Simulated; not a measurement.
**GePHCl+ (triplet): correlated methods under varied settings**

What do other methods and options give for GePHCl+ (triplet) at this geometry, and how long do they take?

Computed with an electronic-structure code, Gaussian basis. Level: the settings change from run to run.

30 further runs of the same task are left out: 6 for a known fault of the program, 13 that didn't finish, 11 set aside as unsound or not needed. Runs told in other sessions of the task aren't counted.

### Step 1. The system

The geometry is a PBE0/def2-TZVP stationary point (not a proven minimum) of the parent state, kept for this charge and spin. No spin-orbit coupling is included. The filled d shell of Ge may be among the frozen orbitals whatever the setting's name suggests.

4 atoms, charge 1, spin multiplicity 3.

Atoms are counted from 1 here; the program's logs count them from 0.

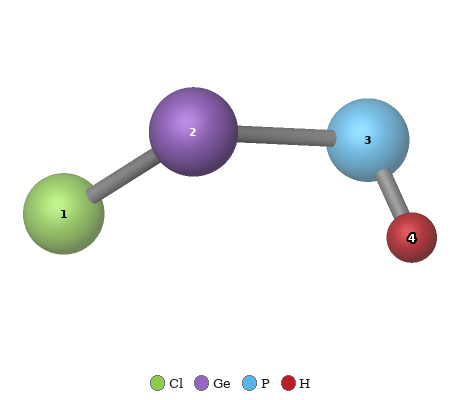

The geometry (chlorine green, germanium purple, phosphorus blue, hydrogen red); atoms are numbered from 1 in the order of the file.

### Step 2. NEVPT2(4,7)/STO-3G

The input, in.yaml:

```yaml
crystal:
  periodic: [false, false, false]
  atoms:
    - {symbol: Cl, position_ang: [0.015099, -0.724902, 1.732758]}
    - {symbol: Ge, position_ang: [0.010213, 0.638031, 0.033528]}
    - {symbol: P, position_ang: [-0.084120, -0.645378, -1.988387]}
    - {symbol: H, position_ang: [1.317890, -0.651656, -2.261202]}
basis:
  gaussian: {orbitals: STO-3G}
total_charge: 1
magnetization: {spin_polarized: false, initial_magnetization: 2}
correlation: {method: sc_nevpt2, electrons: outside_noble_gas, active_space: {window: {electrons: 4, orbitals: 7}}}
```

Run with:

```console
$ dft run in.yaml --threads 1 --pin off --events-out ev --progress --plain --max-ram 2393MiB
```

Log:

```text
Functional definition: HF
  name "HF"
  cite "Fock, Z. Phys. 61, 126 (1930) doi:10.1007/BF01340294"
  parent pbe
  exchange = exact_x
  correlation = 0
378 factors; integrals over basis functions are off by at most 3.8e-5 eV
mean field evaluation 1: about -77376.9468 eV, gradient 1.5e1 eV
mean field evaluation 2: about -77376.9660 eV, gradient 1.5e1 eV
mean field evaluation 4: about -77379.1232 eV, gradient 1.7e0 eV
mean field evaluation 8: about -77379.1710 eV, gradient 1.6e-3 eV
mean field evaluation 16: about -77379.1346 eV, gradient 7.5e-1 eV
mean field evaluation 32: about -77377.0507 eV, gradient 2.8e0 eV
mean field -77379.17037232 eV, -2843.6320616974 hartree, gradient 1.4e-6 eV, S^2 2.000000; 5 other end points of the search recorded, 0 dependent functions left out
reference -77379.17037232 eV, -2843.6320616974 hartree; 33, 31 occupied and 4, 6 virtual orbitals, 378 factors
state -77379.99839397 eV, -2843.6624909318 hartree
state -77379.99839397 eV, -2843.6624909318 hartree; corrected -77380.98166509 eV, -2843.6986254787 hartree
Total energy: -77380.98166509 eV, -2843.6986254787 hartree
```

Wall time 1.6 s (1 thread of Arm Neoverse V2, shared host).

From the report: 441 determinants; active occupations 1.93, 1.00, 0.99, 0.05, 0.02, 0.01, 0.00.

### Step 3. HF (UHF)/cc-pVDZ

The input, in.yaml:

```yaml
crystal:
  periodic: [false, false, false]
  atoms:
    - {symbol: Cl, position_ang: [0.015099, -0.724902, 1.732758]}
    - {symbol: Ge, position_ang: [0.010213, 0.638031, 0.033528]}
    - {symbol: P, position_ang: [-0.084120, -0.645378, -1.988387]}
    - {symbol: H, position_ang: [1.317890, -0.651656, -2.261202]}
basis:
  gaussian: {orbitals: cc-pVDZ, fitting: {mean_field: def2-universal-jkfit}}
total_charge: 1
magnetization: {spin_polarized: true, initial_magnetization: 2}
hamiltonian: {xc: hf}
accuracy: high
output: {orbitals: {seedname: orbitals}}
```

Same command.

Log:

```text
Functional definition: HF
  name "HF"
  cite "Fock, Z. Phys. 61, 126 (1930) doi:10.1007/BF01340294"
  parent pbe
  exchange = exact_x
  correlation = 0
540 factors; integrals over basis functions are off by at most 4.0e-1 eV
mean field evaluation 1: about -78254.3762 eV, gradient 1.7e1 eV
mean field evaluation 2: about -78256.1916 eV, gradient 1.0e1 eV
mean field evaluation 4: about -78256.9383 eV, gradient 7.4e-1 eV
mean field evaluation 8: about -78256.9590 eV, gradient 9.0e-6 eV
mean field evaluation 16: about -78256.9514 eV, gradient 3.1e-1 eV
mean field evaluation 32: about -78254.5654 eV, gradient 6.8e0 eV
mean field -78256.95900025 eV, -2875.8901987871 hartree, gradient 1.5e-8 eV, S^2 2.075098; 0 other end points of the search recorded, 0 dependent functions left out
reference -78256.95900025 eV, -2875.8901987871 hartree; 33, 31 occupied and 35, 37 virtual orbitals, 540 factors
Total energy: -78256.95900025 eV, -2875.8901987871 hartree
```

It took 2.3 s on 1 thread of Arm Neoverse V2, shared host.

From the report: ⟨S²⟩ of the determinant 2.075 (pure triplet: 2.00).

### Step 4. MP2 on UHF/6-31G*

in.yaml, as its differences from that of step 3:

```diff
@@ -8,7 +8,7 @@
 basis:
-  gaussian: {orbitals: cc-pVDZ, fitting: {mean_field: def2-universal-jkfit}}
+  gaussian: {orbitals: "6-31G*", fitting: {mean_field: def2-universal-jkfit}}
 total_charge: 1
 magnetization: {spin_polarized: true, initial_magnetization: 2}
-hamiltonian: {xc: hf}
+correlation: {method: mp2, electrons: outside_noble_gas}
 accuracy: high
-output: {orbitals: {seedname: orbitals}}
+scf: {lower_state_search: full}
```

Launched as before.

Log:

```text
Functional definition: HF
  name "HF"
  cite "Fock, Z. Phys. 61, 126 (1930) doi:10.1007/BF01340294"
  parent pbe
  exchange = exact_x
  correlation = 0
540 factors; integrals over basis functions are off by at most 9.1e-2 eV
mean field evaluation 1: about -78246.1894 eV, gradient 1.7e1 eV
mean field evaluation 2: about -78248.0216 eV, gradient 1.0e1 eV
mean field evaluation 4: about -78248.7757 eV, gradient 1.2e0 eV
mean field evaluation 8: about -78248.8091 eV, gradient 1.1e-5 eV
mean field evaluation 16: about -78248.7873 eV, gradient 7.9e-1 eV
mean field evaluation 32: about -78248.7548 eV, gradient 7.3e-1 eV
mean field evaluation 64: about -78246.8524 eV, gradient 1.1e1 eV
mean field evaluation 96: about -78242.8790 eV, gradient 1.9e1 eV
mean field -78248.80908901 eV, -2875.5906950734 hartree, gradient 2.4e-8 eV, S^2 2.076310; 9 other end points of the search recorded, 0 dependent functions left out
24 core orbitals not correlated: weight in the atoms' cores, before any rotation towards them, 0.999 or more for the frozen orbitals, at most 0.000 for the correlated occupied ones
reference -78248.80908901 eV, -2875.5906950734 hartree; 9, 7 occupied and 42, 44 virtual orbitals, 540 factors
second order -7.20411470 eV of doubles, -0.00000000 eV of singles
Total energy: -78256.01320371 eV, -2875.8554414055 hartree
```

Run time: 9 s. Hardware: 1 thread of Arm Neoverse V2, shared host.

From the report: ⟨S²⟩ of the determinant 2.076 (pure triplet: 2.00).

### Step 5. MRCISD+Q(4,3)/STO-3G

The input, in.yaml:

```yaml
crystal:
  periodic: [false, false, false]
  atoms:
    - {symbol: Cl, position_ang: [0.015099, -0.724902, 1.732758]}
    - {symbol: Ge, position_ang: [0.010213, 0.638031, 0.033528]}
    - {symbol: P, position_ang: [-0.084120, -0.645378, -1.988387]}
    - {symbol: H, position_ang: [1.317890, -0.651656, -2.261202]}
basis:
  gaussian: {orbitals: STO-3G}
total_charge: 1
magnetization: {spin_polarized: false, initial_magnetization: 2}
correlation: {method: fic_mrcisd_q, electrons: outside_noble_gas, active_space: {window: {electrons: 4, orbitals: 3}}}
```

Same command.

Log:

```text
Functional definition: HF
  name "HF"
  cite "Fock, Z. Phys. 61, 126 (1930) doi:10.1007/BF01340294"
  parent pbe
  exchange = exact_x
  correlation = 0
378 factors; integrals over basis functions are off by at most 3.8e-5 eV
mean field evaluation 1: about -77376.9468 eV, gradient 1.5e1 eV
mean field evaluation 2: about -77376.9660 eV, gradient 1.5e1 eV
mean field evaluation 4: about -77379.1232 eV, gradient 1.7e0 eV
mean field evaluation 8: about -77379.1710 eV, gradient 1.6e-3 eV
mean field evaluation 16: about -77379.1346 eV, gradient 7.5e-1 eV
mean field evaluation 32: about -77377.0507 eV, gradient 2.8e0 eV
mean field -77379.17037232 eV, -2843.6320616974 hartree, gradient 1.4e-6 eV, S^2 2.000000; 5 other end points of the search recorded, 0 dependent functions left out
reference -77379.17037232 eV, -2843.6320616974 hartree; 33, 31 occupied and 4, 6 virtual orbitals, 378 factors
state -77379.17037232 eV, -2843.6320616974 hartree
contracted CI cycle   1: correlation 0.00000000 eV, 0.0000000000 hartree, residual 8.13e0 eV
contracted CI cycle   2: correlation -2.06890525 eV, -0.0760308655 hartree, residual 2.14e0 eV
contracted CI cycle   3: correlation -2.24941852 eV, -0.0826646060 hartree, residual 7.13e-1 eV
contracted CI cycle   4: correlation -2.27061431 eV, -0.0834435369 hartree, residual 2.56e-1 eV
contracted CI cycle   5: correlation -2.27355560 eV, -0.0835516272 hartree, residual 9.24e-2 eV
contracted CI cycle   6: correlation -2.27392246 eV, -0.0835651091 hartree, residual 3.50e-2 eV
contracted CI cycle   7: correlation -2.27398002 eV, -0.0835672245 hartree, residual 1.42e-2 eV
contracted CI cycle   8: correlation -2.27399128 eV, -0.0835676382 hartree, residual 6.75e-3 eV
contracted CI cycle   9: correlation -2.27399357 eV, -0.0835677223 hartree, residual 3.17e-3 eV
contracted CI cycle  10: correlation -2.27399397 eV, -0.0835677371 hartree, residual 1.12e-3 eV
state -77379.17037232 eV, -2843.6320616974 hartree; corrected -77381.67276197 eV, -2843.7240228209 hartree
WARN: 1 active orbitals are nearly empty or full. The corrections depend on them more than the energy does, and are more stable in an active space without them
Total energy: -77381.67276197 eV, -2843.7240228209 hartree
```

Run time: 1.4 s. Hardware: 1 thread of Arm Neoverse V2, shared host.

From the report: 9 determinants; active occupations 2.00, 1.00, 1.00. The report marks this result as in doubt.

### Step 6. BCCD(T) on UHF/cc-pVDZ

The input, in.yaml:

```yaml
crystal:
  periodic: [false, false, false]
  atoms:
    - {symbol: Cl, position_ang: [0.015099, -0.724902, 1.732758]}
    - {symbol: Ge, position_ang: [0.010213, 0.638031, 0.033528]}
    - {symbol: P, position_ang: [-0.084120, -0.645378, -1.988387]}
    - {symbol: H, position_ang: [1.317890, -0.651656, -2.261202]}
basis:
  gaussian: {orbitals: cc-pVDZ}
total_charge: 1
magnetization: {spin_polarized: true, initial_magnetization: 2}
correlation: {method: bccd_t, electrons: outside_noble_gas}
output: {forces: true}
```

The command is unchanged.

Log:

```text
Functional definition: HF
  name "HF"
  cite "Fock, Z. Phys. 61, 126 (1930) doi:10.1007/BF01340294"
  parent pbe
  exchange = exact_x
  correlation = 0
761 factors; integrals over basis functions are off by at most 8.9e-4 eV
mean field evaluation 1: about -78254.3566 eV, gradient 1.7e1 eV
mean field evaluation 2: about -78254.3740 eV, gradient 1.7e1 eV
mean field evaluation 4: about -78256.8464 eV, gradient 2.1e0 eV
mean field evaluation 8: about -78256.9590 eV, gradient 1.8e-1 eV
mean field evaluation 16: about -78256.1691 eV, gradient 1.0e1 eV
mean field evaluation 32: about -78253.2050 eV, gradient 6.3e0 eV
mean field evaluation 64: about -78253.8422 eV, gradient 5.1e-2 eV
mean field -78256.96132952 eV, -2875.8902843864 hartree, gradient 2.2e-6 eV, S^2 2.075094; 1 other end points of the search recorded, 0 dependent functions left out
determinant -78256.96132952 eV, -2875.8902843864 hartree, with singles and doubles -78265.80729485 eV, -2876.2153676160 hartree
determinant -78253.84156254 eV, -2875.7756350644 hartree, with singles and doubles -78262.58055723 eV, -2876.0967871958 hartree
24 core orbitals not correlated: weight in the atoms' cores, before any rotation towards them, 0.999 or more for the frozen orbitals, at most 0.001 for the correlated occupied ones
reference -78256.96132952 eV, -2875.8902843864 hartree; 9, 7 occupied and 35, 37 virtual orbitals, 761 factors
second order -7.66467396 eV of doubles, -0.00000000 eV of singles
cycle   1  -8.82017097 eV  change    2.6e-2 eV  update   1.6e-2
cycle   2  -8.82130950 eV  change   -1.1e-3 eV  update   4.3e-3
cycle   3  -8.82015509 eV  change    1.2e-3 eV  update   2.7e-3
cycle   4  -8.81845012 eV  change    1.7e-3 eV  update   1.5e-3
cycle   5  -8.81930433 eV  change   -8.5e-4 eV  update   8.6e-4
cycle   6  -8.81945498 eV  change   -1.5e-4 eV  update   4.3e-4
cycle   7  -8.81936295 eV  change    9.2e-5 eV  update   1.9e-4
cycle   8  -8.81932243 eV  change    4.1e-5 eV  update   1.0e-4
cycle   9  -8.81930941 eV  change    1.3e-5 eV  update   5.1e-5
cycle  10  -8.81930581 eV  change    3.6e-6 eV  update   2.5e-5
cycle  11  -8.81931390 eV  change   -8.1e-6 eV  update   1.3e-5
cycle  12  -8.81931278 eV  change    1.1e-6 eV  update   5.8e-6
cycle  13  -8.81931312 eV  change   -3.4e-7 eV  update   2.5e-6
cycle  14  -8.81931339 eV  change   -2.7e-7 eV  update   1.2e-6
cycle  15  -8.81931315 eV  change    2.4e-7 eV  update   6.4e-7
perturbative correction -0.34075711 eV, -0.0125225928 hartree
the calculation of the forces begins
mean field evaluation 96: about -78256.9343 eV, gradient 1.8e-1 eV
Total energy: -78266.12139978 eV, -2876.2269107596 hartree
Atom 0 at     0.015099    -0.724902     1.732758 Å, force    -0.049912     0.581964    -0.827197 eV/Å
Atom 1 at     0.010213     0.638031     0.033528 Å, force     0.192341    -0.070994     1.494474 eV/Å
Atom 2 at    -0.084120    -0.645378    -1.988387 Å, force    -0.390963    -0.652350    -0.721811 eV/Å
Atom 3 at     1.317890    -0.651656    -2.261202 Å, force     0.248534     0.141380     0.054535 eV/Å
Dipole moment:     0.113101     0.200768    -0.657275 e Å
```

Run time: 18 s. Hardware: 1 thread of Arm Neoverse V2, shared host; peak memory 0.32 GiB.

From the report: ⟨S²⟩ of the determinant 2.075 (pure triplet: 2.00); correlation -9.1601 eV; largest double amplitude 0.05.

(Part 1 of 2 ends here.)
